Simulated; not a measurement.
# The vacancy V_Cl in SrCl2 (Fm-3m) at charge 0, part 2 of 2

Wanted: the geometry of V_Cl at charge 0 in SrCl2 (Fm-3m), and the states that it brings. We take a cell of 135 host atoms with 1 Cl taken out.

Plane-wave PAW DFT, LDA; relaxation and single points of a defect supercell.

So far: The starting structure; Geometry, LDA.

## 3. Single point

Level of this step: plane-wave PAW DFT, LDA; single point of a neutral defect supercell on the structure relaxed with LDA.

This run also reports how far each state near the gap is spread, and the spin density at the nuclei.

q0_M1.point/input.yaml

```yaml
crystal:
  checkpoint: "../q0_M1.relax_smeared.run"
  host: checkpoint
basis:
  ecutwfc: 420
  xc_grid: 2
hamiltonian:
  xc: lda
kpoints:
  mp_grid: { grid: [1, 1, 1] }
magnetization:
  spin_polarized: true
  initial_magnetization: 1
  spin_locking: { lock_magnetization: hard }
scf:
  occupations: { method: fermi_dirac, width: 0.01 }
  max_iter: 80
output:
  forces: true
  eigenvalues: true
  charged_corrections:
    epsilon: 3.02
    static_epsilon: 7.8
    defect_position: [0.25, 0.583333, 0.55]
  eigenstates: { localisation: true }
  populations: true
  efg: {}
  band_densities: [{ bands: [v1, v1] }, { bands: [c1, c1] }]
  write_density: true
  write_potential: true
  volumetric_format: npy
checkpoint:
  write: "../q0_M1.point.run"
  compress: false
  write_wavefunctions: false
  write_every: 100000
```

The run is started by

```sh
dft run input.yaml --threads 4 --pin off --max-ram 15073MiB --backend cpu --events-out ev --progress --plain --runs-dir out
```

Numbers of over 12 decimals in the logs are rounded to 6 here.

Output:

```text
[...]
crystal.checkpoint: the structure is that of <dir>, a `relax` run, at its step 5: its result, under lda at a charge of 0 e; 134 atoms read, 0 with a starting moment; no density is read with it (checkpoint.read); crystal.structure_sha256 for this input is
Sr: output.efg is read without spin–orbit coupling, which moves field gradients at and beside such atoms by some per cent and up to a factor of two; PAW files take it under magnetization.noncollinear and magnetization.spin_orbit
[...]
Crystal: 134 atoms, lattice volume = 3540.354 Å³
Basis set: ecut = 420 eV, 69141 PW (Γ), exchange–correlation on 200×200×324 points (8 copies of the dense FFT grid, shifted against one another)
Bands: 671, of which v1, the nominal top of the filled ones, is band 537 counted from 1 (536 counted from 0)
Symmetry: 1 space group operations
[...]
k-points: 1
[...]
Starting moments: Σ|m| = 1 μB on 134 of 134 sites
[...]
SCF iter   1: F=—  HF=-248316.609243 eV  |F-HF|=—  |Δ(HF+E_count)|=         —  Δρ=2.29e-2 (↑2.29e-2 ↓2.29e-2)  dr2=1.46e2  dr2_m=3.09e-2  M=1.000 μB ∫|m|=1.037 μB  β_m=0.30  ethr=3.10e-3  ⟨swp⟩=13.0  Hψ=8998  notcnv=0
[...]
SCF iter   9: F=-248255.667455 eV  HF=-248255.667455 eV  |F-HF|=2.14e-8  |Δ(HF+E_count)|=   1.70e-6  Δρ=6.55e-7 (↑6.55e-7 ↓6.51e-7)  dr2=5.65e-8  dr2_m=4.17e-10  M=1.000 μB ∫|m|=1.021 μB  ethr=9.32e-12  ⟨swp⟩=20.5  Hψ=14348  notcnv=0
SCF 1 converged in 9 iterations: F = -248255.667455 eV  dr2 = 5.65e-8
[...]
SCF converged after 9 iterations
Stability checked in part: among states of this total moment the steps that led to this state did not find it unstable. No probe was made; neither looks for a lower state of another moment (fixed_total_moment; see scf.lower_state_search)
Magnetization: 1.0000 μB (537.0000 up, 536.0000 down)
Absolute magnetization: 1.0198 μB (∫|ρ↑−ρ↓|, with the PAW one-centre terms)
[...]
Per-site moments (μB) at R_I (Å): [(3.631807478936677e-5, 1.214792), (2.415403234677007e-5, 1.214751), (3.589896863137318e-5, 1.214700), [... 131 left out ...]
Free energy (F): -248255.667455 eV
[...]
Internal energy: -248255.667455 eV  (E = F + TS)
E sigma→0 (E₀):  -248255.667455 eV
Fermi energy:    8.055657 (↑ 8.290287, ↓ 5.870648) eV
[...]
--- Forces (eV/Å), atoms counted from 1 ---
  atom   1  Sr     0.00179829     0.00102131    -0.00120963
  atom   2  Cl    -0.00023597    -0.00002195     0.00017684
  [... 23 atoms left out ...]
  atom  26  Cl    -0.00021861     0.00102381    -0.00030492
  [... 11 atoms left out ...]
  atom  38  Cl     0.00067240     0.00036741    -0.00041392
  atom  39  Sr    -0.00124357     0.00002738     0.00210358
  [... 1 atom left out ...]
  atom  41  Cl     0.00097099     0.00049277    -0.00052865
  [... 26 atoms left out ...]
  atom  68  Cl     0.00172368     0.00169900    -0.00069334
  atom  69  Sr    -0.00074763    -0.00180317     0.00084905
  [... 1 atom left out ...]
  atom  71  Cl    -0.00070047    -0.00010655    -0.00046933
  [... 9 atoms left out ...]
  atom  81  Sr    -0.00119813    -0.00104056     0.00126762
  [... 1 atom left out ...]
  atom  83  Cl     0.00002453     0.00139963    -0.00069686
  atom  84  Sr    -0.00089455    -0.00250489     0.00051876
  [... 50 atoms left out ...]
  max |Σ_I F_I| component: 2.98e-6 eV/Å
--- PAW observables at the nuclei: V_zz in 10²¹ V/m², potentials from the cell's mean, atoms counted from 1 ---
  [... 50 lines on atoms farther from the defect left out ...]
  atom  26  Cl V_zz =    +0.945578   η = 0.1080   by run symmetry: allowed
            electrostatic potential = -1775.579473 V   contact ρ = 23904.503994 e/Å³   contact ρ_s (e/Å³): all electrons +0.435648, valence +0.431123
  [... 22 lines on atoms farther from the defect left out ...]
  atom  38  Cl V_zz =    +0.953151   η = 0.0644   by run symmetry: allowed
[...]
atom  39  Sr V_zz =    +2.278494   η = 0.0023   by run symmetry: allowed
[...]
atom  41  Cl V_zz =    +0.943627   η = 0.1073   by run symmetry: allowed
[...]
atom  68  Cl V_zz =    +0.952279   η = 0.0670   by run symmetry: allowed
[...]
atom  69  Sr V_zz =    +2.272979   η = 0.0019   by run symmetry: allowed
[...]
atom  71  Cl V_zz =    +0.944890   η = 0.1080   by run symmetry: allowed
[...]
atom  81  Sr V_zz =    +2.257937   η = 0.0018   by run symmetry: allowed
[...]
atom  83  Cl V_zz =    +0.955002   η = 0.0626   by run symmetry: allowed
[...]
atom  84  Sr V_zz =    +2.276317   η = 0.0027   by run symmetry: allowed
[...]
--- Band table (eV) ---
[...]
--- Löwdin populations: 134 sites ---
  site symbol       q [e]    m [muB]
     0     Sr      8.3714     0.0002
     1     Cl      7.7023     0.0000
  [... 23 atoms left out ...]
    25     Cl      7.7037     0.0087
  [... 11 atoms left out ...]
    37     Cl      7.7036     0.0086
    38     Sr      8.4539     0.1116
  [... 1 atom left out ...]
    40     Cl      7.7037     0.0087
  [... 26 atoms left out ...]
    67     Cl      7.7036     0.0086
    68     Sr      8.4543     0.1121
  [... 1 atom left out ...]
    70     Cl      7.7037     0.0087
  [... 9 atoms left out ...]
    80     Sr      8.4514     0.1090
  [... 1 atom left out ...]
    82     Cl      7.7036     0.0086
    83     Sr      8.4541     0.1119
  [... 50 atoms left out ...]
  spilling = 0.009690 (of n_electrons = 1073.000000)
--- Band densities, each state counted as filled ---
  window                                       electrons  max residual (eV)  cut levels
  bands: [v1, v1]                    1.000000 + 1.000000             4.7e-4           0
  bands: [c1, c1]                    1.000000 + 1.000000             2.8e-4           0
```

Wall time 4 min (4 threads of Arm Neoverse V2, shared host); peak memory 9.3 GiB.

Reading the cycles: dr2 is the Hartree energy of the density residual (eV), the measure of convergence; HF is the Harris–Foulkes estimate of the energy, which meets the free energy F at convergence.

States next to the filling edge at the first k-point, on the run's own zero (eigenstates.tsv). The participation number counts the atoms that a state is spread over, of 134; bands count from 0.

```
spin  band  energy (eV)  occupation  participation  largest share on  share
down   530        3.343        1.00           43.8              Cl94   0.04
down   531        3.344        1.00           65.0              Cl32   0.02
down   532        3.363        1.00           56.1              Cl43   0.03
down   533        3.363        1.00           56.0              Cl73   0.03
down   534        3.376        1.00           76.2              Cl80   0.02
down   535        3.376        1.00           76.6              Cl29   0.02
down   536        8.356        0.00           18.9              Sr69   0.10
down   537        8.902        0.00          102.1              Sr69   0.03
down   538        8.943        0.00          100.8              Sr99   0.02
down   539        8.949        0.00           99.6              Sr27   0.03
down   540        8.952        0.00          106.6              Sr75   0.02
  up   531        3.343        1.00           64.2              Cl32   0.02
  up   532        3.362        1.00           62.7              Cl21   0.03
  up   533        3.363        1.00           63.4              Cl89   0.03
  up   534        3.375        1.00           76.0              Cl80   0.02
  up   535        3.375        1.00           76.5              Cl29   0.02
  up   536        7.756        1.00           10.8              Sr69   0.14
  up   537        8.825        0.00          127.8              Sr69   0.01
  up   538        8.931        0.00           92.6              Sr84   0.03
  up   539        8.937        0.00           98.8              Sr39   0.02
  up   540        8.941        0.00          101.0              Sr22   0.02
  up   541        8.942        0.00          102.2             Sr108   0.02
```

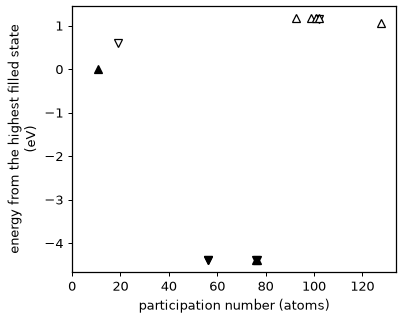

States next to the filling edge at the first k-point: energy against spread. Filled marks are occupied, open marks empty; triangles up and down are the spins.

Under LDA at the zone centre alone, the highest filled state is spin up, spread over 11 of 134 atoms, and the lowest empty one, 0.60 eV above it, is spin down, spread over 19 of 134 atoms.

Valence electrons by atom (Löwdin), nearest atoms first, with the excess over far atoms of the same element, which can also hold differences between inequivalent host sites (the log counts sites from 0):

```
atom  distance from the centre (Å)  electrons  excess
Sr69                          2.94      8.454   0.082
Sr81                          2.94      8.451   0.079
Sr39                          2.95      8.454   0.082
Sr84                          2.95      8.454   0.082
Cl68                          3.34      7.704   0.001
Cl38                          3.34      7.704   0.001
Cl83                          3.34      7.704   0.001
Cl26                          3.35      7.704   0.001
```

The atoms' spheres hold 0.20 of the 1 μB, none over 0.03 μB.

Isotropic hyperfine couplings from the contact spin densities (Fermi contact term with core polarisation, no dipolar part), the largest:

```
atom  isotope  distance from the centre (Å)  contact spin density (e/Å³)  A (MHz)
Sr69     87Sr                          2.94                         1.29    -37.1
Sr84     87Sr                          2.95                         1.28    -36.8
Sr39     87Sr                          2.95                         1.28    -36.8
Sr81     87Sr                          2.94                         1.23    -35.4
Cl26     35Cl                          3.35                        0.436     28.3
Cl41     35Cl                          3.35                        0.435     28.3
Cl71     35Cl                          3.35                        0.435     28.3
Cl83     35Cl                          3.34                        0.433     28.1
Cl68     35Cl                          3.34                        0.433     28.1
Cl38     35Cl                          3.34                        0.432     28.1
```

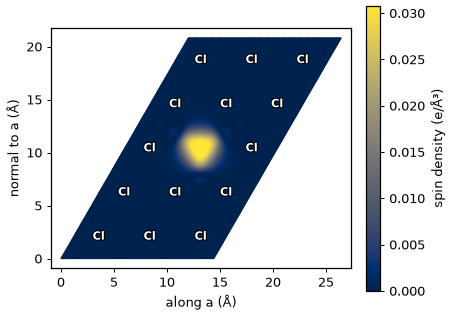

Spin density in the ac plane at fractional y = 0.583, through the centre, with atoms of Cl within 0.45 Å of it.

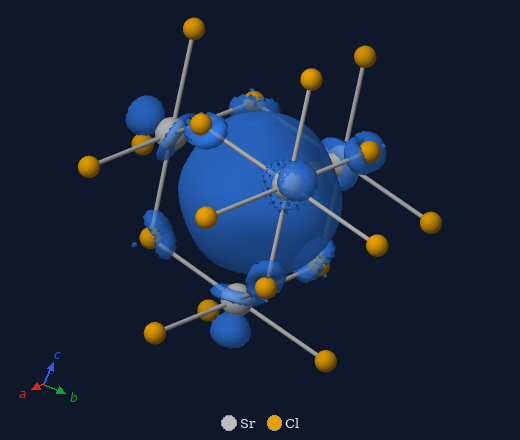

Surface of spin density = 0.0046 e/Å³, which holds about 70 % of the integral of its size. Atoms within 5.5 Å of the centre are drawn.

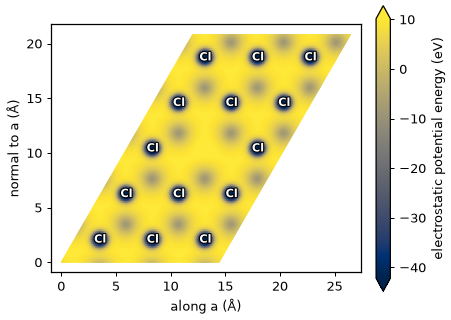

Electrostatic potential energy in the ac plane at fractional y = 0.583, through the centre, with atoms of Cl within 0.45 Å of it. With pseudopotentials it is smooth inside the atoms' cores, unlike the true potential.

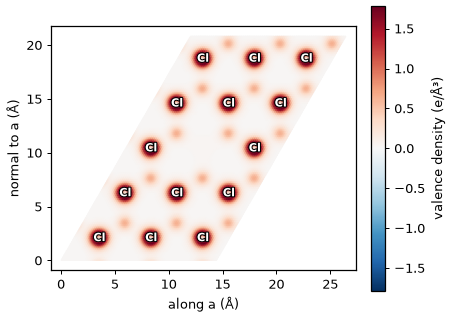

Valence density in the ac plane at fractional y = 0.583, through the centre, with atoms of Cl within 0.45 Å of it. It is the smooth field of the valence electrons, not physical close to the nuclei.

From the caveats of place-levels on the LDA run of this state at the zone centre alone, each cut to its opening words:

- charge 0 (1 μB): its only k-point is the zone centre, where a defect's energies can be off by tenths of an eV or more

## 4. Summary of results

| Property | Result |
| --- | --- |
| charge | 0 |
| total moment | 1.00 μB, locked in the input |
| energy gained in the first finished relaxation of this state as set up | 0.71 eV, from the randomly displaced start |
| largest displacement from the ideal sites | 0.06 Å |
| atoms nearest to the centre | Sr 2.94, Sr 2.94, Sr 2.95, Sr 2.95, Cl 3.34, Cl 3.34, Cl 3.34, Cl 3.35, Cl 3.35, Cl 3.35 Å |
| highest filled state at the first k-point | spin up, spread over 11 of 134 atoms |
| lowest empty state at the first k-point | 0.60 eV above it, spin down, spread over 19 of 134 atoms |
| largest contact hyperfine coupling | -37 MHz (87Sr, Sr69) |

**Reading.** At charge 0 the cell relaxes by 0.71 eV from its start (a figure that depends in part on that start) in its first finished relaxation; after the last one (LDA) atoms stand up to 0.06 Å from the ideal sites; at the first k-point the highest filled state is spread over 11 of 134 atoms and the lowest empty one lies 0.60 eV above it. place-levels (LDA) holds charge 0 at 1 μB. The energy fell by 0.714 eV from the randomly displaced start; against the sites as typed, Cl83 ends farthest off, by 0.06 Å, once the mean shift is taken out. Limits: LDA makes the gap too small and tends to spread out bound carriers.

[Logs are printed without paths, hosts, clocks, repeated set-up lines and the standing remarks that a program may print on its own settings, such as how far it seeks lower states.]

[Hosts, paths, dates, database ids (printed as entryN), source tags and the programs' standing remarks are cut or masked in the printed files.]

[A defect's name tells the site on which it was built; relaxed atoms can leave that site.]

[For some hosts the program warned that the k-mesh of the response run may be too coarse for force constants and the static dielectric constant; such warnings are not shown here.]
